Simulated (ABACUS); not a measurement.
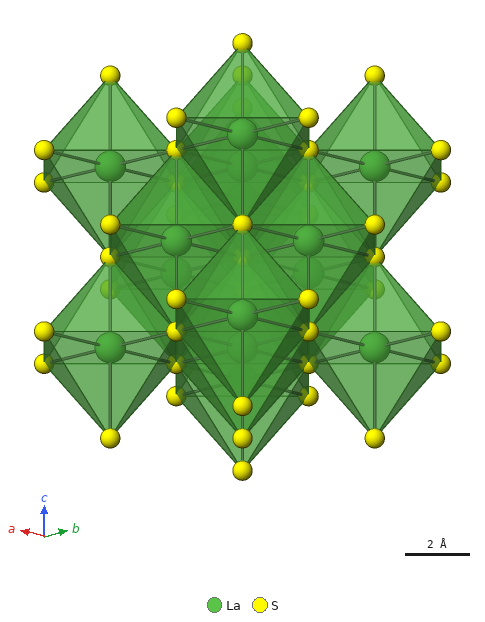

Figure 1. The input geometry (polyhedral view of the cell 4 times as large as that of the calculation, set on its symmetry axes, seen at an oblique angle; polyhedra are completed across the faces of the cell).

# Single-point calculation, with input and output: LaS (part 1 of 2)

System: LaS (2 atoms in the cell).
Method: Kohn-Sham DFT of a periodic cell, PBE, PseudoDojo NC SR 0.4.1 PBE standard, no spin polarisation (ABACUS 3.10.1).

The structure derives from an entry of the Crystallography Open Database.

**The input**
```
INPUT_PARAMETERS
suffix              LaS
calculation         scf
basis_type          lcao
pseudo_dir          ./
orbital_dir         ./
symmetry            1
dft_functional      pbe
ecutwfc             111
pseudo_rcut         10
nspin               1
nbands              13
ks_solver           genelpa
smearing_method     fd
smearing_sigma      0.00367493
scf_thr             1e-07
scf_nmax            100
mixing_type         broyden
mixing_beta         0.7
cal_force           1
cal_stress          1
out_mul             1
```

**File STRU**
```
ATOMIC_SPECIES
La 138.9055 La.upf
S 32.0600 S.upf

NUMERICAL_ORBITAL
La_confined-atom_8au_2s1p1d.orb
S_confined-atom_7au_1s1p.orb

LATTICE_CONSTANT
1.8897261246

LATTICE_VECTORS
0.0000000000 2.9270000000 2.9270000000
2.9270000000 0.0000000000 2.9270000000
2.9270000000 2.9270000000 0.0000000000

ATOMIC_POSITIONS
Direct

La
0.0
1
0.0000000000 0.0000000000 0.0000000000 1 1 1

S
0.0
1
0.5000000000 0.5000000000 0.5000000000 1 1 1
```

**File KPT**
```
K_POINTS
0
Gamma
8 8 8 0 0 0
```

Run on 4 threads of AMD EPYC (Zen 4), 24 GiB of memory available, shared host.

Command:
```bash
OMP_NUM_THREADS=1 mpirun -np 4 abacus > log
```

**The program's output**
```
ABACUS v3.10.1

               Atomic-orbital Based Ab-initio Computation at UStc

 ------------------------------------------------------------------------------------

 READING GENERAL INFORMATION
                           global_out_dir = OUT.LaS/
                           global_in_card = INPUT
                               pseudo_dir = ./
                              orbital_dir = ./
                                    DSIZE = 4
                                    GSIZE = 1

 READING UNITCELL INFORMATION
                                    ntype = 2
                  lattice constant (Bohr) = 1.88973
              lattice constant (Angstrom) = 1

 READING ATOM TYPE 1
                               atom label = La
                      L=0, number of zeta = 2
                      L=1, number of zeta = 1
                      L=2, number of zeta = 1
             number of atom for this type = 1

 READING ATOM TYPE 2
                               atom label = S
                      L=0, number of zeta = 1
                      L=1, number of zeta = 1
             number of atom for this type = 1

                        TOTAL ATOM NUMBER = 2
DIRECT COORDINATES
    atom                   x                   y                   z     mag                  vx                  vy                  vz
taud_La1            0.0000000000        0.0000000000        0.0000000000  0.0000        0.0000000000        0.0000000000        0.0000000000
taud_S1            0.5000000000        0.5000000000        0.5000000000  0.0000        0.0000000000        0.0000000000        0.0000000000

                          Volume (Bohr^3) = 338.45
                             Volume (A^3) = 50.1531

 Lattice vectors: (Cartesian coordinate: in unit of a_0)
                   +0              +2.927              +2.927
               +2.927                  +0              +2.927
               +2.927              +2.927                  +0
 Reciprocal vectors: (Cartesian coordinate: in unit of 2 pi/a_0)
            -0.170823           +0.170823           +0.170823
            +0.170823           -0.170823           +0.170823
            +0.170823           +0.170823           -0.170823
 The esolver type has been set to : ksdft_lcao

                PAO radial cut off (Bohr) = 10

 Read in pseudopotential file is La.upf
                     pseudopotential type = NC
          exchange-correlation functional = PBE
                 nonlocal core correction = 1
                        valence electrons = 11
                                     lmax = 3
                           number of zeta = 4
                     number of projectors = 8
                           L of projector = 0
                           L of projector = 0
                           L of projector = 1
                           L of projector = 1
                           L of projector = 2
                           L of projector = 2
                           L of projector = 3
                           L of projector = 3
                PAO radial cut off (Bohr) = 10

 Read in pseudopotential file is S.upf
                     pseudopotential type = NC
          exchange-correlation functional = PBE
                 nonlocal core correction = 1
                        valence electrons = 6
                                     lmax = 2
                           number of zeta = 2
                     number of projectors = 6
                           L of projector = 0
                           L of projector = 0
                           L of projector = 1
                           L of projector = 1
                           L of projector = 2
                           L of projector = 2
     initial pseudo atomic orbital number = 14

 SETUP THE ELECTRONS NUMBER
            electron number of element La = 11
      total electron number of element La = 11
             electron number of element S = 6
       total electron number of element S = 6
            AUTOSET number of electrons:  = 17
                           occupied bands = 9
                                   NLOCAL = 14
                                   NBANDS = 13
                                   NBANDS = 13
                                   NLOCAL = 14

%%%%%%%%%%%%%%%%%%%%%%%%%%%%%%%%%%%%%%%%%%%%%%%%%%%%%%%%%%%%%%%%%%%%%%%%%%%%%%%%%%%%%%%%%%%%%%%%%%%%%%%%%%
 Warning: the number of valence electrons in pseudopotential > 3 for La: [Xe] 5d1 6s2
 Pseudopotentials with additional electrons can yield (more) accurate outcomes, but may be less efficient.
 If you're confident that your chosen pseudopotential is appropriate, you can safely ignore this warning.
%%%%%%%%%%%%%%%%%%%%%%%%%%%%%%%%%%%%%%%%%%%%%%%%%%%%%%%%%%%%%%%%%%%%%%%%%%%%%%%%%%%%%%%%%%%%%%%%%%%%%%%%%%

 SETUP THE PLANE WAVE BASIS
 energy cutoff for charge/potential (unit:Ry) = 444
            fft grid for charge/potential = [ 54, 54, 54 ]
                        fft grid division = [ 2, 2, 2 ]
        big fft grid for charge/potential = [ 27, 27, 27 ]
                                     nbxx = 5103
                                     nrxx = 40824

 SETUP PLANE WAVES FOR CHARGE/POTENTIAL
                    number of plane waves = 53497
                         number of sticks = 1891

 PARALLEL PW FOR CHARGE/POTENTIAL
     PROC   COLUMNS(POT)             PW
        1            473          13375
        2            472          13374
        3            472          13374
        4            474          13374
 --------------- sum -------------------
        4           1891          53497
                            number of |g| = 461
                                  max |g| = 40.1525
                                  min |g| = 0.0875419

----------- Double Check Mixing Parameters Begin ------------
mixing_type: broyden
mixing_beta: 0.7
mixing_gg0: 1
mixing_gg0_min: 0.1
mixing_ndim: 8
----------- Double Check Mixing Parameters End ------------

 LATTICE VECTORS: (CARTESIAN COORDINATE: IN UNIT OF A0)
                   +0              +2.927              +2.927
               +2.927                  +0              +2.927
               +2.927              +2.927                  +0
                       right hand lattice = 1
                                   NORM_A = 4.1394
                                   NORM_B = 4.1394
                                   NORM_C = 4.1394
                           ALPHA (DEGREE) = 60
                           BETA  (DEGREE) = 60
                           GAMMA (DEGREE) = 60

 The lattice vectors have been changed (STRU_SIMPLE.cif)

(for optimal symmetric configuration:)
                             BRAVAIS TYPE = 3
                     BRAVAIS LATTICE NAME = 03. Cubic F (face-centered)
                                    ibrav = 3
                                    IBRAV = 3
                                  BRAVAIS = FACE CENTERED CUBIC
                       LATTICE CONSTANT A = 5.854
Original cell was already a primitive cell.
                        ROTATION MATRICES = 48
              PURE POINT GROUP OPERATIONS = 48
                   SPACE GROUP OPERATIONS = 48
                              POINT GROUP = O_h
               POINT GROUP IN SPACE GROUP = O_h

 SETUP K-POINTS
                                    nspin = 1
                   Input type of k points = Monkhorst-Pack(Gamma)
                                   nkstot = 512
                       right hand lattice = 1
(for reciprocal lattice: )
                             BRAVAIS TYPE = 2
                     BRAVAIS LATTICE NAME = 02. Cubic I (body-centered)
                                    ibrav = 2
                       right hand lattice = 1
(for k-lattice: )
                             BRAVAIS TYPE = 2
                     BRAVAIS LATTICE NAME = 02. Cubic I (body-centered)
                                    ibrav = 2
                       right hand lattice = 1
                        ROTATION MATRICES = 48
                               nkstot_ibz = 29
K-POINTS REDUCTION ACCORDING TO SYMMETRY
     IBZ    DIRECT_X    DIRECT_Y    DIRECT_Z  WEIGHT  ibz2bz
       1  0.00000000  0.00000000  0.00000000  0.0020       0
       2  0.12500000  0.12500000  0.12500000  0.0156       1
       3  0.25000000  0.25000000  0.25000000  0.0156       2
       4  0.37500000  0.37500000  0.37500000  0.0156       3
       5  0.50000000  0.50000000  0.50000000  0.0078       4
       6  0.12500000  0.12500000  0.00000000  0.0117       9
       7  0.25000000  0.25000000  0.12500000  0.0469      10
       8  0.37500000  0.37500000  0.25000000  0.0469      11
       9  0.50000000  0.50000000  0.37500000  0.0469      12
      10  0.50000000  0.37500000  0.37500000  0.0469      13
      11  0.37500000  0.25000000  0.25000000  0.0469      14
      12  0.12500000  0.12500000  0.25000000  0.0234      15
      13  0.25000000  0.25000000  0.00000000  0.0117      18
      14  0.37500000  0.37500000  0.12500000  0.0469      19
      15  0.50000000  0.50000000  0.25000000  0.0469      20
      16 -0.37500000  0.37500000  0.37500000  0.0469      21
      17  0.50000000  0.25000000  0.25000000  0.0234      22
      18  0.37500000  0.37500000  0.00000000  0.0117      27
      19  0.50000000  0.50000000  0.12500000  0.0469      28
      20 -0.25000000  0.37500000  0.37500000  0.0234      29
      21  0.50000000  0.50000000  0.00000000  0.0059      36
      22  0.37500000  0.25000000  0.12500000  0.0469      83
      23  0.50000000  0.37500000  0.25000000  0.0938      84
      24  0.50000000  0.37500000 -0.37500000  0.0469      85
      25  0.50000000  0.37500000  0.12500000  0.0469      92
      26  0.50000000  0.37500000 -0.25000000  0.0938      93
      27 -0.37500000  0.37500000  0.25000000  0.0469      94
      28 -0.12500000  0.50000000  0.37500000  0.0234     101
      29  0.50000000  0.25000000 -0.25000000  0.0117     166

                               nkstot now = 29
[... K-POINTS DIRECT COORDINATES: 29 rows ...]

           k-point number in this process = 29
       minimum distributed K point number = 29
[... stars of the k points ...]

[... K-POINTS CARTESIAN COORDINATES: 29 rows ...]

[... K-POINTS DIRECT COORDINATES: 29 rows ...]

 SETUP PLANE WAVES FOR WAVE FUNCTIONS
     energy cutoff for wavefunc (unit:Ry) = 111
              fft grid for wave functions = [ 54, 54, 54 ]
                    number of plane waves = 8363
                         number of sticks = 547

 PARALLEL PW FOR WAVE FUNCTIONS
     PROC   COLUMNS(POT)             PW
        1            136           2090
        2            137           2091
        3            137           2091
        4            137           2091
 --------------- sum -------------------
        4            547           8363

 SET NONLOCAL PSEUDOPOTENTIAL PROJECTORS
 SET NONLOCAL PSEUDOPOTENTIAL PROJECTORS
 max number of nonlocal projetors among all species is 8

 -------------------------------------------
 SELF-CONSISTENT
 -------------------------------------------

 SETUP SEARCHING RADIUS FOR PROGRAM TO SEARCH ADJACENT ATOMS
                  longest orb rcut (Bohr) = 8
   longest nonlocal projector rcut (Bohr) = 2.14
                     search radius (Bohr) = 20.3
              searching radius is (Bohr)) = 20.3
         searching radius unit is (Bohr)) = 1.89
                         PeriodicBoundary = 1
                        Radius(unit:lat0) = 10.7
                                   glayer = [ 5, 5, 5 ]
                             glayer_minus = [ 4, 4, 4 ]

Find the coordinate range of the input atom(unit:lat0).
                                  min_tau = [ -23.4, -23.4, -23.4 ]
                                  max_tau = [ 26.3, 26.3, 26.3 ]
                                BoxNumber = [ 9, 9, 9 ]

 SETUP EXTENDED REAL SPACE GRID FOR GRID INTEGRATION
                          real space grid = [ 54, 54, 54 ]
                 big cell numbers in grid = [ 27, 27, 27 ]
             meshcell numbers in big cell = [ 2, 2, 2 ]
                        extended fft grid = [ 34, 34, 34 ]
                dimension of extened grid = [ 96, 96, 96 ]
                            UnitCellTotal = 125
              Atom number in sub-FFT-grid = 2
    Local orbitals number in sub-FFT-grid = 14
                                ParaV.nnr = 3035
                                 init_chg = atomic

 LCAO ALGORITHM --------------- ION=   1  ELEC=   1--------------------------------

 Density error is 0.0716903852816
----------------------------------------------------------
     Energy           Rydberg                 eV
----------------------------------------------------------
 E_KohnSham     -92.4617096367       -1258.0060978810
 E_Harris       -92.0225586108       -1252.0311416453
 E_Fermi        0.9405391170         12.7966911835
----------------------------------------------------------

 LCAO ALGORITHM --------------- ION=   1  ELEC=   2--------------------------------
```
